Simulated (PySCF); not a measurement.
Run report: Na₂, single-point calculation

- system: Na₂ (25681-79-2), multiplicity 3, SMILES [Na][Na]
- method: B3LYP/6-31G*, UKS (PySCF 2.14.0)

The geometry is that of the parent species in another charge or spin state. The geometry comes from this level: GFN2-xTB.

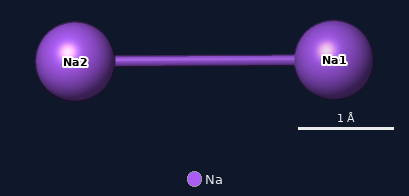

Fig. 1: The structure (ball-and-stick view, seen on its broad side; atoms are numbered from 1 in the order of the input). Sticks mark near contacts. Bond lengths as drawn: Na–Na 2.74 Å.

**Input (input.py)**
```python
from pyscf import gto, dft

system = gto.M(
    atom='''
Na   0.000000   0.000000   0.000000
Na   0.000000   0.000000   2.736820
''',
    charge=0,
    max_memory=1860,
    verbose=4,
    spin=2,
    basis='6-31g*',
)

mf = dft.UKS(system)
mf.xc = 'b3lyp'
mf.grids.level = 5
mf.conv_tol = 1e-10
mf.kernel()
if not mf.converged:
    mf = mf.newton().run(mf.mo_coeff, mf.mo_occ)

e_final = mf.e_tot
print('E(%s) = %.9f' % ('B3LYP', e_final))
```

Launch command:
```bash
OMP_NUM_THREADS=1 python input.py
```

**What the program printed**
```
PySCF version 2.14.0

[INPUT] num. atoms = 2
[INPUT] num. electrons = 22
[INPUT] charge = 0
[INPUT] spin (= nelec alpha-beta = 2S) = 2
[INPUT] symmetry False subgroup None
[INPUT] Mole.unit = angstrom
[INPUT] Symbol           X                Y                Z      unit          X                Y                Z       unit  Magmom
[INPUT]  1 Na     0.000000000000   0.000000000000   0.000000000000 AA    0.000000000000   0.000000000000   0.000000000000 Bohr   0.0
[INPUT]  2 Na     0.000000000000   0.000000000000   2.736820000000 AA    0.000000000000   0.000000000000   5.171840252232 Bohr   0.0

nuclear repulsion = 23.3959275806666
number of shells = 16
number of NR pGTOs = 102
number of NR cGTOs = 36
basis = 6-31g*
ecp = {}

******** <class 'pyscf.dft.uks.UKS'> ********
method = UKS
initial guess = minao
damping factor = 0
level_shift factor = 0
DIIS = <class 'pyscf.scf.diis.CDIIS'>
diis_start_cycle = 1
diis_space = 8
diis_damp = 0
SCF conv_tol = 1e-10
SCF conv_tol_grad = None
SCF max_cycles = 50
direct_scf = True
direct_scf_tol = 1e-13
number electrons alpha = 12  beta = 10
XC library pyscf.dft.libxc version 7.0.0
    S. Lehtola, C. Steigemann, M. J.T. Oliveira, and M. A.L. Marques.,  SoftwareX 7, 1–5 (2018)
XC functionals = b3lyp
    P. J. Stephens, F. J. Devlin, C. F. Chabalowski, and M. J. Frisch.,  J. Phys. Chem. 98, 11623 (1994)
radial grids:
    Treutler-Ahlrichs [JCP 102, 346 (1995); DOI:10.1063/1.469408] (M4) radial grids

becke partition: Becke, JCP 88, 2547 (1988); DOI:10.1063/1.454033
pruning grids: <function nwchem_prune>
grids dens level: 5
symmetrized grids: False
atomic radii adjust function: <function treutler_atomic_radii_adjust>
small_rho_cutoff = 0
Set gradient conv threshold to 1e-05
tot grids = 81200
init E= -324.584360691231
  alpha nocc = 12  HOMO = -0.0669557644725697  LUMO = -0.0381382601699883
  beta  nocc = 10  HOMO = -1.16369018353601  LUMO = -0.14890126355103

WARN: HOMO -0.0669557644725697 >= LUMO -0.14890126355103

cycle= 1 E= -324.536171781923  delta_E= 0.0482  |g|= 0.0213  |ddm|= 0.945
  alpha nocc = 12  HOMO = -0.10519697771888  LUMO = -0.0236294238286059
  beta  nocc = 10  HOMO = -1.19515083238033  LUMO = -0.115683863488684

WARN: HOMO -0.10519697771888 >= LUMO -0.115683863488684

cycle= 2 E= -324.537802651048  delta_E= -0.00163  |g|= 0.00463  |ddm|= 0.307
  alpha nocc = 12  HOMO = -0.100396935423039  LUMO = -0.0175239445973025
  beta  nocc = 10  HOMO = -1.17786310265989  LUMO = -0.105068112425657

WARN: HOMO -0.100396935423039 >= LUMO -0.105068112425657

cycle= 3 E= -324.537827603225  delta_E= -2.5e-05  |g|= 0.000534  |ddm|= 0.031
  alpha nocc = 12  HOMO = -0.0997810010681565  LUMO = -0.0168343352707684
  beta  nocc = 10  HOMO = -1.17649967300185  LUMO = -0.103935386677197

WARN: HOMO -0.0997810010681565 >= LUMO -0.103935386677197

cycle= 4 E= -324.537828690405  delta_E= -1.09e-06  |g|= 8.07e-05  |ddm|= 0.0127
  alpha nocc = 12  HOMO = -0.0998137750290069  LUMO = -0.0169093699218532
  beta  nocc = 10  HOMO = -1.17656914108858  LUMO = -0.104034251009367

WARN: HOMO -0.0998137750290069 >= LUMO -0.104034251009367

cycle= 5 E= -324.537828714295  delta_E= -2.39e-08  |g|= 1.3e-05  |ddm|= 0.00456
  alpha nocc = 12  HOMO = -0.0998144481570304  LUMO = -0.0169123510418984
  beta  nocc = 10  HOMO = -1.17657627355959  LUMO = -0.104034997234225

WARN: HOMO -0.0998144481570304 >= LUMO -0.104034997234225

cycle= 6 E= -324.537828715209  delta_E= -9.14e-10  |g|= 2.41e-06  |ddm|= 0.00116
  alpha nocc = 12  HOMO = -0.099814400191889  LUMO = -0.0169125268934459
  beta  nocc = 10  HOMO = -1.17657627567492  LUMO = -0.104034640278499

WARN: HOMO -0.099814400191889 >= LUMO -0.104034640278499

cycle= 7 E= -324.537828715247  delta_E= -3.84e-11  |g|= 1.16e-07  |ddm|= 0.000278
  alpha nocc = 12  HOMO = -0.0998144338602751  LUMO = -0.0169125954412683
  beta  nocc = 10  HOMO = -1.17657643060285  LUMO = -0.104034708231338
```

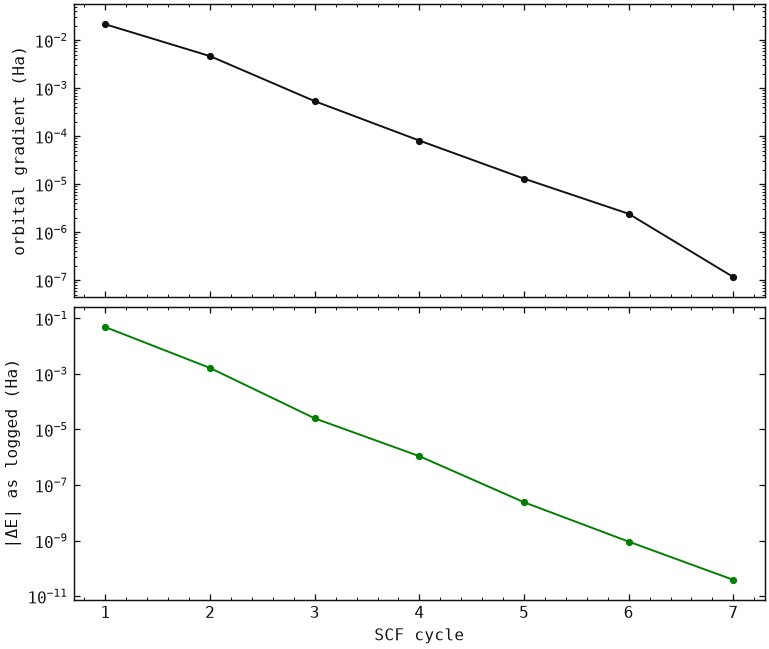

Fig. 2: Convergence of the self-consistent field: orbital gradient and size of the energy change against the SCF cycle. The residual falls at every step.

```
WARN: HOMO -0.0998144338602751 >= LUMO -0.104034708231338

Extra cycle  E= -324.537828715248  delta_E= -1.71e-13  |g|= 3.31e-08  |ddm|= 9.51e-06
converged SCF energy = -324.537828715248  <S^2> = 2.0000151  2S+1 = 3.0000101
E(B3LYP) = -324.537828715
```

**Results in brief**

- outcome: converged
- total energy: −324.537829 hartree
- basis functions: 36
- ⟨S²⟩: 2.000
- dipole moment: 0.00 D
- hardware: 1 thread of AMD EPYC (Zen 5), 32 GiB of memory available, shared host
- wall time: 1.7 s
- peak memory: 0.22 GiB

Further notes kept with the run: logged alpha LUMO and gap are faulty.
